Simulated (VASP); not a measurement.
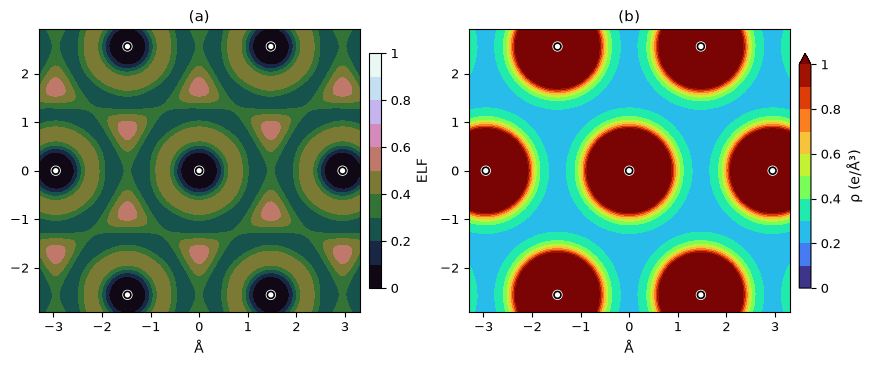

The picture shows: Ta. (a) electron localisation function; (b) valence pseudo-density on the (111) plane of the conventional cell. Circles mark the nuclei in the plane (Ta).

Space group Fm-3m.

Theory: Kohn-Sham DFT of a periodic cell, PBEsol, VASP PAW PBE potentials, recommended (VASP 6.6.1).

Core electrons are frozen (PAW), and the valence fields are smoothed inside the atomic spheres.

```
CELL_PARAMETERS angstrom
2.95259 -1.70468 2.41078
0.00000 3.40936 2.41078
-2.95259 -1.70468 2.41078
ATOMIC_POSITIONS crystal
Ta 0.50000 0.00000 0.50000
Ta 0.00000 0.50000 0.50000
Ta 0.00000 0.00000 0.00000
Ta 0.50000 0.50000 0.00000
```

Read the bonding off the picture.

Answer.
- The plane passes through Ta nuclei.
- Ta–Ta (2.95 Å): ρ at the midpoint is about 0.28 e/Å³; the ELF is about 0.30 at the midpoint.
- Between the atoms the lowest density in this plane is 0.26 e/Å³.

Time and hardware: the PBEsol single point behind this took 1.7 min of wall time on one MPI rank of Intel Xeon Platinum 8488C (Sapphire Rapids). Command: `mpirun -np 1 vasp_std > vasp.out`. The host was shared with other jobs, which can slow a run.
